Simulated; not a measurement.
**Pt_Ca (−1) in a 54-atom cell of CaO (Fm-3m)**

Aim: the structure, spin and electronic states of Pt_Ca in CaO (Fm-3m) with charge −1. The model is a cell of 54 host atoms with 1 Ca taken out and 1 Pt put in.

Method: plane-wave PAW DFT, r2SCAN; relaxation and single points of a defect supercell at fixed charge in a uniform background.

## Step 1: The starting structure

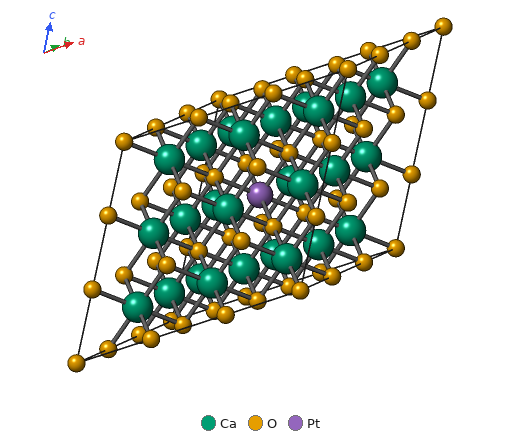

Start, viewed slightly off an axis; calcium teal, oxygen orange, platinum purple. Bonds to atoms that aren't drawn are left out. Some periodic images of atoms are drawn too.

The cell holds 54 atoms: 26 Ca, 27 O and 1 Pt. Its edges and angles: a = 10.173 Å, b = 10.173 Å, c = 10.173 Å, α = 60.0°, β = 60.0°, γ = 60.0°. It derives from CaO (space group Fm-3m). Nearest the centre at fractional (0.667, 0.667, 0.333): Pt51 at 0.00 Å, O28 at 2.40 Å, O44 at 2.40 Å, O32 at 2.40 Å, O34 at 2.40 Å, O46 at 2.40 Å, O50 at 2.40 Å, Ca21 at 3.39 Å. The cell carries charge −1.

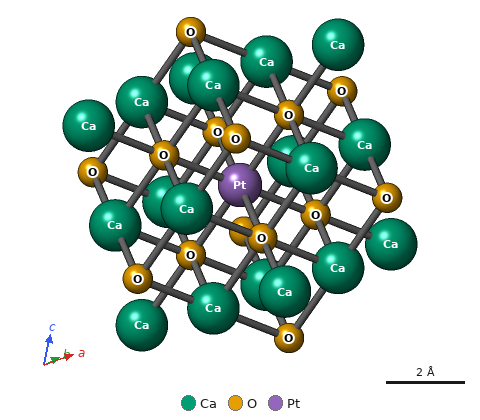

The atoms within 5 Å of the centre.

Coordinates:

```xyz
54
Lattice="0.0000 7.1931 7.1931 7.1931 0.0000 7.1931 7.1931 7.1931 0.0000" Properties=species:S:1:pos:R:3 pbc="T T T"
Ca    0.0000    0.0000    0.0000
O     2.3977    2.3977    2.3977
Ca    2.3977    2.3977    0.0000
O     4.7954    4.7954    2.3977
Ca    4.7954    4.7954    0.0000
O     7.1931    7.1931    2.3977
Ca    2.3977    0.0000    2.3977
O     4.7954    2.3977    4.7954
Ca    4.7954    2.3977    2.3977
O     7.1931    4.7954    4.7954
Ca    7.1931    4.7954    2.3977
O     9.5908    7.1931    4.7954
Ca    4.7954    0.0000    4.7954
O     7.1931    2.3977    7.1931
Ca    7.1931    2.3977    4.7954
O     9.5908    4.7954    7.1931
Ca    9.5908    4.7954    4.7954
O    11.9885    7.1931    7.1931
Ca    0.0000    2.3977    2.3977
O     2.3977    4.7954    4.7954
Ca    2.3977    4.7954    2.3977
O     4.7954    7.1931    4.7954
Ca    4.7954    7.1931    2.3977
O     7.1931    9.5908    4.7954
Ca    2.3977    2.3977    4.7954
O     4.7954    4.7954    7.1931
Ca    4.7954    4.7954    4.7954
O     7.1931    7.1931    7.1931
Ca    7.1931    7.1931    4.7954
O     9.5908    9.5908    7.1931
Ca    4.7954    2.3977    7.1931
O     7.1931    4.7954    9.5908
Ca    7.1931    4.7954    7.1931
O     9.5908    7.1931    9.5908
Ca    9.5908    7.1931    7.1931
O    11.9885    9.5908    9.5908
Ca    0.0000    4.7954    4.7954
O     2.3977    7.1931    7.1931
Ca    2.3977    7.1931    4.7954
O     4.7954    9.5908    7.1931
Ca    4.7954    9.5908    4.7954
O     7.1931   11.9885    7.1931
Ca    2.3977    4.7954    7.1931
O     4.7954    7.1931    9.5908
Ca    4.7954    7.1931    7.1931
O     7.1931    9.5908    9.5908
Ca    7.1931    9.5908    7.1931
O     9.5908   11.9885    9.5908
Ca    4.7954    4.7954    9.5908
O     7.1931    7.1931   11.9885
Pt    7.1931    7.1931    9.5908
O     9.5908    9.5908   11.9885
Ca    9.5908    9.5908    9.5908
O    11.9885   11.9885   11.9885
```

The host's dielectric constants go in as inputs: 3.85 for the electrons alone, 16.67 with the ions, computed on the host (DFPT, PBEsol, on the r2SCAN cell), and a cell off the functional's own equilibrium shifts the ionic part.

The cell's shortest repeat is 10.2 Å.

The run is spin-polarised, with the moment locked to 1 μB.

## Step 2: Geometry, r2SCAN

Random displacements of about 0.05 Å break the site symmetry at the start, so that the relaxation can reach a distorted minimum if there is one. Forces are taken at one point at (¼, ¼, ¼). The cell holds 1 electron more than the neutral one, with a uniform background that keeps it neutral on the whole. The electron count is odd, so at least one spin is unpaired; this run locks the moment at 1 μB.

Contents of qm1_M1.relax/input.yaml:

```yaml
crystal:
  lattice:
    - [0.0, 2.39769239, 2.39769239]
    - [2.39769239, 0.0, 2.39769239]
    - [2.39769239, 2.39769239, 0.0]
  atoms:
    - { symbol: Ca, position: [0.0, 0.0, 0.0] }
    - { symbol: O, position: [0.5, 0.5, 0.5] }
  supercell: [3, 3, 3]
  defects: [{ substitution: { at: 50, symbol: Pt } }]
total_charge: -1
basis:
  ecutwfc: 500
  xc_grid: 2
hamiltonian:
  xc: r2scan
  pseudopotentials: { kind: paw, paw: { folder: soft_1 } }
kpoints:
  mp_grid: { grid: [1, 1, 1], shift: [0.25, 0.25, 0.25] }
magnetization:
  spin_polarized: true
  initial_magnetization: 1
  spin_locking: { lock_magnetization: hard }
scf:
  occupations: { method: fixed }
  max_iter: 100
output:
  forces: true
  charged_corrections: { epsilon: 3.85, static_epsilon: 16.67 }
relax:
  f_tol: 0.02
  max_steps: 80
  random_displacement: { amplitude: 0.05, seed: 1427 }
checkpoint:
  write: "../qm1_M1.relax.run"
  compress: false
  write_wavefunctions: true
  write_every: 100000
```

On the command line:

```bash
$ dft run input.yaml --threads 4 --pin off --max-ram 15073MiB --backend cpu --events-out ev --progress --plain --runs-dir out
```

Numbers of over 12 decimals in the logs are rounded to 6 here.

Output:

```text
[... repeated set-up lines and file paths are left out, and long positions are rounded to six places ...]
Warning: This run holds its total moment fixed (magnetization.spin_locking.lock_magnetization: hard) and mixes its density by anderson or broyden (scf.mixing.algorithm, typed or taken by auto). [...]
Engine: dft, x86_64-unknown-linux-gnu
Pseudopotentials: kind: paw
Pseudopotential: Ca, paw, valence charge 10, recommended cutoff 500 eV (meta_gga), soft_1/Ca.paw
Pseudopotential: O, paw, valence charge 6, recommended cutoff 500 eV (meta_gga), soft_1/O.paw
Pseudopotential: Pt, paw, valence charge 18, recommended cutoff 500 eV (meta_gga), soft_1/Pt.paw
Functional definition: r2SCAN
  parameter k0 = 0.174
  parameter k1 = 0.065
  parameter a1 = 4.9479
  exchange = r2scan_x(k0 = k0, k1 = k1, a1 = a1)
  correlation = r2scan_c
Crystal: 54 atoms, lattice volume = 744.345 Å³
Basis set: ecut = 500 eV, 18883 PW (Γ), exchange–correlation on 150×150×150 points (8 copies of the dense FFT grid, shifted against one another)
Bands: 275, of which v1, the nominal top of the filled ones, is band 221 counted from 1 (220 counted from 0)
Symmetry: 1 space group operations
k-points: 1
Non-local potential: Ca, projectors of the file, l = 0: 3, l = 1: 2, l = 2: 2
Non-local potential: O, projectors of the file, l = 0: 2, l = 1: 2, l = 2: 1
Non-local potential: Pt, projectors of the file, l = 0: 3, l = 1: 2, l = 2: 2, l = 3: 1
PAW form: soft (Blöchl's): semilocal exchange-correlation on the pseudo side does not see the compensation charge
PAW frozen core: Ca, regenerated for the run's functional (the file was generated under x = pbe(κ = 0.804, μ = 0.219515), c = pbe(β = 0.066725))
PAW frozen core: O, regenerated for the run's functional (the file was generated under x = pbe(κ = 0.804, μ = 0.219515), c = pbe(β = 0.066725))
PAW frozen core: Pt, regenerated for the run's functional (the file was generated under x = pbe(κ = 0.804, μ = 0.219515), c = pbe(β = 0.066725))
PAW one-centre angular grid: Ca, 302 points (default); XC on 160 Gauss nodes
PAW one-centre angular grid: O, 302 points (default); XC on 160 Gauss nodes
PAW one-centre angular grid: Pt, 590 points (default); XC on 160 Gauss nodes
Initial density: superposition of atomic densities (chi_scale 0.1, normalization cell, long waves kept (reshape's long-wave potential 0.32 eV rms))
Starting moments: Σ|m| = 1 μB on 54 of 54 sites
Initial wavefunctions: pseudopotential atomic-orbital guess
Functional: x = r2scan, c = r2scan; τ floored in thin density (d = 2e-4 eV/Å³)
SCF iter   1: F=—  HF=-75370.169756 eV  |F-HF|=—  |Δ(HF+E_count)|=         —  Δρ=7.71e-2 (↑7.71e-2 ↓7.65e-2)  dr2=5.44e2  dr2_τ=4.13e0  dr2_m=9.80e-3  M=1.000 μB ∫|m|=1.013 μB  β_m=1.20  ethr=3.10e-3  ⟨swp⟩=7.5  Hψ=2323  notcnv=0  defer=100
preconditioner: auto → Resta (q_TF=auto, 2.500 Å⁻¹)  ε∞=3.2  [insulator: Δε(μ)=0.024 eV  Ē_g=17.825 eV  n_scr=180 (ndim 8)  ℏωp=26.6 eV  f_vac=0.000  ε∞_Penn≈3.2]
spin=Collinear: Resta preconditioning applied to the charge; magnetization (m = ρ↑ − ρ↓) channel mixes plain (no charge-response kernel on spin).
SCF iter   2: F=—  HF=-75349.812722 eV  |F-HF|=—  |Δ(HF+E_count)|=    2.04e1  Δρ=3.68e-2 (↑3.59e-2 ↓3.68e-2)  dr2=7.43e1  dr2_τ=7.52e0  dr2_m=6.67e-2  M=1.000 μB ∫|m|=1.044 μB  β_m=1.20  ethr=3.10e-3  ⟨swp⟩=4.5  Hψ=1986  notcnv=0  defer=103  κ⁻¹=1.0e0(r=1)
SCF iter   3: F=—  HF=-75340.308264 eV  |F-HF|=—  |Δ(HF+E_count)|=    9.50e0  Δρ=2.45e-2 (↑2.45e-2 ↓2.23e-2)  dr2=2.67e1  dr2_τ=3.18e-1  dr2_m=2.48e-1  M=1.000 μB ∫|m|=1.163 μB  β_m=1.20  ethr=3.10e-3  ⟨swp⟩=3.0  Hψ=1043  notcnv=0  defer=101  κ⁻¹=7.6e-3(r=2)
SCF iter   4: F=—  HF=-75337.237291 eV  |F-HF|=—  |Δ(HF+E_count)|=    3.07e0  Δρ=1.33e-2 (↑1.31e-2 ↓1.33e-2)  dr2=7.14e0  dr2_τ=7.19e-2  dr2_m=8.17e-2  M=1.000 μB ∫|m|=1.244 μB  β_m=1.20  ethr=3.10e-3  ⟨swp⟩=2.5  Hψ=1052  notcnv=0  defer=101  κ⁻¹=3.3e-3(r=3)
SCF iter   5: F=—  HF=-75337.217011 eV  |F-HF|=—  |Δ(HF+E_count)|=   2.03e-2  Δρ=7.68e-3 (↑7.61e-3 ↓7.68e-3)  dr2=1.68e0  dr2_τ=1.88e-2  dr2_m=7.72e-3  M=1.000 μB ∫|m|=1.297 μB  β_m=1.20  ethr=1.62e-3  ⟨swp⟩=2.5  Hψ=1045  notcnv=0  defer=99  κ⁻¹=4.7e-4(r=4)
SCF iter   6: F=—  HF=-75337.608424 eV  |F-HF|=—  |Δ(HF+E_count)|=   3.91e-1  Δρ=4.14e-3 (↑4.14e-3 ↓4.08e-3)  dr2=4.57e-1  dr2_τ=6.55e-3  dr2_m=1.84e-3  M=1.000 μB ∫|m|=1.334 μB  β_m=1.20  ethr=3.81e-4  ⟨swp⟩=3.0  Hψ=911  notcnv=0  defer=102  κ⁻¹=1.4e-4(r=5)
SCF iter   7: F=—  HF=-75337.684869 eV  |F-HF|=—  |Δ(HF+E_count)|=   7.64e-2  Δρ=2.10e-3 (↑1.75e-3 ↓2.10e-3)  dr2=7.11e-2  dr2_τ=1.32e-3  dr2_m=2.46e-3  M=1.000 μB ∫|m|=1.350 μB  β_m=1.20  ethr=1.04e-4  ⟨swp⟩=2.0  Hψ=902  notcnv=0  defer=103  κ⁻¹=4.3e-5(r=6)
SCF iter   8: F=—  HF=-75337.697818 eV  |F-HF|=—  |Δ(HF+E_count)|=   1.29e-2  Δρ=9.37e-4 (↑8.83e-4 ↓9.37e-4)  dr2=1.34e-2  dr2_τ=2.82e-4  dr2_m=8.09e-5  M=1.000 μB ∫|m|=1.342 μB  β_m=1.20  ethr=1.61e-5  ⟨swp⟩=2.0  Hψ=1035  notcnv=0  defer=105  κ⁻¹=5.3e-6(r=7)
SCF iter   9: F=—  HF=-75337.701575 eV  |F-HF|=—  |Δ(HF+E_count)|=   3.76e-3  Δρ=4.10e-4 (↑4.10e-4 ↓3.39e-4)  dr2=2.35e-3  dr2_τ=6.83e-5  dr2_m=1.32e-4  M=1.000 μB ∫|m|=1.337 μB  β_m=1.20  ethr=3.04e-6  ⟨swp⟩=2.0  Hψ=901  notcnv=0  defer=105  κ⁻¹=2.1e-6(r=8)
SCF iter  10: F=—  HF=-75337.704755 eV  |F-HF|=—  |Δ(HF+E_count)|=   3.18e-3  Δρ=4.25e-4 (↑1.31e-4 ↓4.25e-4)  dr2=7.60e-4  dr2_τ=4.25e-5  dr2_m=2.55e-4  M=1.000 μB ∫|m|=1.333 μB  β_m=1.20  ethr=5.32e-7  ⟨swp⟩=2.0  Hψ=901  notcnv=0  defer=105  κ⁻¹=1.3e-5(r=8)
SCF iter  11: F=—  HF=-75337.704944 eV  |F-HF|=—  |Δ(HF+E_count)|=   1.89e-4  Δρ=4.66e-4 (↑1.35e-4 ↓4.66e-4)  dr2=9.57e-4  dr2_τ=4.23e-5  dr2_m=2.63e-4  M=1.000 μB ∫|m|=1.332 μB  β_m=1.20  ethr=1.72e-7  ⟨swp⟩=2.0  Hψ=897  notcnv=0  defer=105  κ⁻¹=7.0e-7(r=8)
SCF iter  12: F=—  HF=-75337.704622 eV  |F-HF|=—  |Δ(HF+E_count)|=   3.22e-4  Δρ=4.52e-4 (↑1.28e-4 ↓4.52e-4)  dr2=8.18e-4  dr2_τ=4.58e-5  dr2_m=2.91e-4  M=1.000 μB ∫|m|=1.337 μB  β_m=1.20  ethr=1.72e-7  ⟨swp⟩=2.5  Hψ=898  notcnv=0  defer=105  κ⁻¹=6.8e-7(r=8)
SCF iter  13: F=—  HF=-75337.704649 eV  |F-HF|=—  |Δ(HF+E_count)|=   2.75e-5  Δρ=4.48e-4 (↑1.27e-4 ↓4.48e-4)  dr2=8.10e-4  dr2_τ=4.50e-5  dr2_m=2.83e-4  M=1.000 μB ∫|m|=1.336 μB  β_m=1.20  ethr=1.72e-7  ⟨swp⟩=1.0  Hψ=456  notcnv=0  defer=105  κ⁻¹=3.8e-7(r=8)
SCF iter  14: F=—  HF=-75337.704754 eV  |F-HF|=—  |Δ(HF+E_count)|=   1.05e-4  Δρ=4.18e-4 (↑1.23e-4 ↓4.18e-4)  dr2=7.02e-4  dr2_τ=3.91e-5  dr2_m=2.50e-4  M=1.000 μB ∫|m|=1.336 μB  β_m=1.20  ethr=1.72e-7  ⟨swp⟩=2.0  Hψ=897  notcnv=0  defer=105  κ⁻¹=7.4e-7(r=8)
[...]
SCF iter   5: F=—  HF=-75339.682864 eV  |F-HF|=—  |Δ(HF+E_count)|=   4.09e-5  Δρ=4.54e-5 (↑4.49e-5 ↓4.54e-5)  dr2=3.55e-5  dr2_τ=7.48e-7  dr2_m=1.71e-7  M=1.000 μB ∫|m|=1.309 μB  β_m=1.20  ethr=2.66e-8  ⟨swp⟩=2.0  Hψ=889  notcnv=0  defer=100  κ⁻¹=4.4e-4(r=4)
SCF iter   6: F=—  HF=-75339.684373 eV  |F-HF|=—  |Δ(HF+E_count)|=   1.51e-3  Δρ=2.24e-5 (↑2.24e-5 ↓1.94e-5)  dr2=7.32e-6  dr2_τ=1.87e-7  dr2_m=1.25e-7  M=1.000 μB ∫|m|=1.309 μB  β_m=1.20  ethr=8.05e-9  ⟨swp⟩=2.0  Hψ=890  notcnv=0  defer=100  κ⁻¹=1.5e-4(r=5)
SCF iter   7: F=—  HF=-75339.684376 eV  |F-HF|=—  |Δ(HF+E_count)|=   3.21e-6  Δρ=1.03e-5 (↑9.09e-6 ↓1.03e-5)  dr2=8.27e-7  dr2_τ=4.08e-8  dr2_m=4.78e-8  M=1.000 μB ∫|m|=1.309 μB  β_m=1.20  ethr=1.66e-9  ⟨swp⟩=2.0  Hψ=891  notcnv=0  defer=100  κ⁻¹=1.4e-5(r=6)
SCF iter   8: F=—  HF=-75339.684376 eV  |F-HF|=—  |Δ(HF+E_count)|=   3.52e-7  Δρ=7.29e-6 (↑6.56e-6 ↓7.29e-6)  dr2=4.18e-7  dr2_τ=1.63e-8  dr2_m=3.94e-9  M=1.000 μB ∫|m|=1.309 μB  β_m=1.20  ethr=1.88e-10  ⟨swp⟩=2.0  Hψ=891  notcnv=0  defer=100  κ⁻¹=3.4e-6(r=7)
SCF iter   9: F=—  HF=-75339.684376 eV  |F-HF|=—  |Δ(HF+E_count)|=   1.88e-7  Δρ=2.64e-6 (↑2.64e-6 ↓1.84e-6)  dr2=4.35e-8  dr2_τ=3.25e-9  dr2_m=1.08e-8  M=1.000 μB ∫|m|=1.309 μB  β_m=1.20  ethr=2.27e-11  ⟨swp⟩=2.0  Hψ=1891  notcnv=0  κ⁻¹=7.0e-7(r=8)
SCF iter  10: F=—  HF=-75339.684377 eV  |F-HF|=—  |Δ(HF+E_count)|=   7.34e-8  Δρ=1.11e-6 (↑6.15e-7 ↓1.11e-6)  dr2=7.56e-9  dr2_τ=4.18e-10  dr2_m=1.97e-9  M=1.000 μB ∫|m|=1.309 μB  β_m=1.20  ethr=9.86e-12  ⟨swp⟩=3.5  Hψ=1441  notcnv=0  κ⁻¹=4.7e-6(r=8)
SCF iter  11: F=-75339.684377 eV  HF=-75339.684377 eV  |F-HF|=1.66e-9  |Δ(HF+E_count)|=   5.92e-9  Δρ=6.15e-7 (↑4.77e-7 ↓6.15e-7)  dr2=3.55e-9  dr2_τ=1.13e-10  dr2_m=1.45e-10  M=1.000 μB ∫|m|=1.309 μB  ethr=1.71e-12  ⟨swp⟩=3.0  Hψ=1440  notcnv=0
SCF 6 converged in 11 iterations: F = -75339.684377 eV  dr2 = 3.55e-9
relax step   6: F+E_penalty+E_count = -75339.68437652 eV  Δ(F+E_penalty+E_count) = -2.582e-3 eV  max|allowed force component| = 1.126e-2 eV/Å  Δτ_max = 0.0242 Å  (11 SCF iters, accepted)
NSCF: frozen V_eff on 1 k-points
the band table was solved once a step of the walk had ended and its energy, with any forces and stress, was formed, with the checks that follow a solve (2490 applications of the Hamiltonian). They found nothing against the state; [...]
iter 1 solved again at ethr=1.00e-12 eV; its pass at ethr=3.10e-3 eV (dr2=3.57e-9 eV) is discarded
SCF iter   1: F=—  HF=-75339.684377 eV  |F-HF|=—  |Δ(HF+E_count)|=         —  Δρ=6.15e-7 (↑4.77e-7 ↓6.15e-7)  dr2=3.54e-9  dr2_τ=1.13e-10  dr2_m=1.46e-10  M=1.000 μB ∫|m|=1.309 μB  β_m=1.20  ethr=1.00e-12  ⟨swp⟩=2.0  Hψ=1960  notcnv=0
SCF iter   2: F=-75339.684377 eV  HF=-75339.684377 eV  |F-HF|=1.05e-9  |Δ(HF+E_count)|=  9.31e-10  Δρ=4.41e-7 (↑3.84e-7 ↓4.41e-7)  dr2=2.10e-9  dr2_τ=5.30e-11  dr2_m=1.92e-11  M=1.000 μB ∫|m|=1.309 μB  ethr=1.00e-12  ⟨swp⟩=2.0  Hψ=999  notcnv=0
SCF 7 converged in 2 iterations: F = -75339.684377 eV  dr2 = 2.10e-9
NSCF: frozen V_eff on 1 k-points
the band table was solved once a step of the walk had ended and its energy, with any forces and stress, was formed, with the checks that follow a solve (1757 applications of the Hamiltonian). They found nothing against the state; [...]
SCF converged after 2 iterations
Stability not checked: this state was not tested for a lower state beside it, because the mixer in use, unlike msr1, does not test its closes by its own steps (another_mixer; see scf.mixing.algorithm and scf.lower_state_search)
Magnetization: 1.0000 μB (221.0000 up, 220.0000 down)
Absolute magnetization: 1.3133 μB (∫|ρ↑−ρ↓|, with the PAW one-centre terms)
Spin contamination: 0.0237 ħ² per cell (⟨S²⟩ above its minimum at these occupations)
Per-site moments (μB) at R_I (Å): [(-0.000845757, 0.891774), (0.000549502, 0.986862), (-2.736713760180303e-5, 0.987087), [... 51 left out ...]
Free energy (F): -75339.684377 eV
Harris-Foulkes:  -75339.684377 eV  (|F-HF|=1.05e-9)
Internal energy: -75339.684377 eV  (E = F + TS)
E sigma→0 (E₀):  -75339.684377 eV
Fermi energy:    9.896933 (↑ 9.626986, ↓ 9.896933) eV
--- Per-component energies (eV) ---
  E_band       = -3227.459576
  E_kinetic    = 11878.437194
  E_local      = -25737.933795  (includes V_loc(G=0)·N_el)
  E_nonlocal   = 3935.913571
  E_hartree    = 8695.712231
  E_xc         = -5502.733712
  E_vxc        = -7822.752803  (∫ρ·V_xc dr)
  E_paw        = -36606.908885  (= ΣΔE_a)
  E_vpaw       = -3354.578218  (= ΣTr[D̂ρ^β])
  E_aug_tail   = 0.008112  (compensation charges beyond the density's cutoff)
  E_vtau       = 482.021839  (kinetic-family band-sum trace: ∫τ·v_τ [+ j·A + Jᵃ·Aᵃ] dr)
  E_ewald      = -31995.347762
  E_core_change = -6.831331  (= ΣΔE_core)
  E_smearing   = -0.000000  (= −TS)
  E_closure    = -0.000000  (closes the sum)
  E_deformation_potential = -19.322824  (in the stress; not in F)
  Σ components = -75339.684377   (vs F -75339.684377, Δ=0.00e0)
--- Forces (eV/Å), atoms counted from 1 ---
  atom   1  Ca     0.00210305     0.00144922     0.00546597
  atom   2  O     -0.00296463     0.00487631     0.00036874
  [... 25 atoms left out ...]
  atom  28  O     -0.01160333     0.00354817     0.00763432
  [... 3 atoms left out ...]
  atom  32  O     -0.00206515    -0.00786589    -0.00130938
  atom  33  Ca     0.00100452    -0.00220375    -0.00035558
  atom  34  O      0.00733211     0.00071210    -0.00044067
  atom  35  Ca     0.00452747    -0.00122476     0.00232446
  [... 8 atoms left out ...]
  atom  44  O     -0.00746503     0.00061879    -0.00253862
  atom  45  Ca    -0.00362344     0.00083547     0.00831347
  atom  46  O     -0.00080981     0.00456807    -0.00119501
  [... 3 atoms left out ...]
  atom  50  O     -0.00200144     0.00022747    -0.00329300
  atom  51  Pt    -0.00538810     0.00159070     0.00088688
  [... 3 atoms left out ...]
  max |Σ_I F_I| component: 4.31e-2 eV/Å
--- Charged-cell corrections in eV (Makov–Payne, q = -1.000 e, ε = 16.670) ---
  F (periodic)     = -75339.684377  (uncorrected; the corrections below are reported, never added to it)
  E_corr1          = +0.137647  (monopole, q²α_M/2εL)
  F Makov-Payne    = -75339.546729  (F + E_corr1; no measured alignment; for a localised charge, not one spread in a band: unchecked)
  no potential alignment in this run, which stands beside a crystal: run the host's input off dft write-host-input, and read the two finished runs by dft place-levels (neither reads a slab, a wire or a sheet, whose cell leaves a vacuum)
--- Band table (eV) ---
  k-point 0 ↑: bands = ["-89.6434", "-43.6651", "-43.6587", "-42.7075", [... 267 left out ...] "15.9544", "15.9976", "16.0153", "16.0279"]
  k-point 0 ↓: bands = ["-89.0633", "-42.7027", "-42.6990", "-42.4483", [... 267 left out ...] "15.9524", "15.9995", "16.0179", "16.0297"]
--- Relaxed structure (6 steps of the walk, 6 accepted, 0 SCFs on fresh bases) ---
  F+E_penalty+E_count = -75339.68437652 eV   max|allowed force component| = 1.126e-2 eV/Å
  atoms:
    - { symbol: Ca, position: [0.006903, 0.006961, -0.007520] }
    - { symbol: O, position: [0.166804, 0.167238, 0.166495] }
    [... 25 atoms left out ...]
    - { symbol: O, position: [0.477159, 0.477446, 0.522044] }
    [... 3 atoms left out ...]
    - { symbol: O, position: [0.498292, 0.835617, 0.163942] }
    - { symbol: Ca, position: [0.338557, 0.662325, 0.337229] }
    - { symbol: O, position: [0.498929, 0.835246, 0.500746] }
    - { symbol: Ca, position: [0.338448, 0.662188, 0.661073] }
    [... 8 atoms left out ...]
    - { symbol: O, position: [0.834926, 0.499004, 0.164440] }
    - { symbol: Ca, position: [0.662081, 0.338598, 0.337395] }
    - { symbol: O, position: [0.835613, 0.498570, 0.501287] }
    [... 3 atoms left out ...]
    - { symbol: O, position: [0.856642, 0.856672, 0.143156] }
    - { symbol: Pt, position: [0.666536, 0.667440, 0.332861] }
    [... 3 atoms left out ...]
```

Wall time 12 min (4 threads of AMD EPYC 7571, shared host); peak memory 3.3 GiB.

(Part 1 of 2 ends here.)

[Logs are printed without paths, hosts, clocks, repeated set-up lines and the standing remarks that a program may print on its own settings, such as how far it seeks lower states.]

[Hosts, paths, dates, database ids (printed as entryN), source tags and the programs' standing remarks are cut or masked in the printed files.]

[A defect's name tells the site on which it was built; relaxed atoms can leave that site.]

[For some hosts the program warned that the k-mesh of the response run may be too coarse for force constants and the static dielectric constant; such warnings are not shown here.]
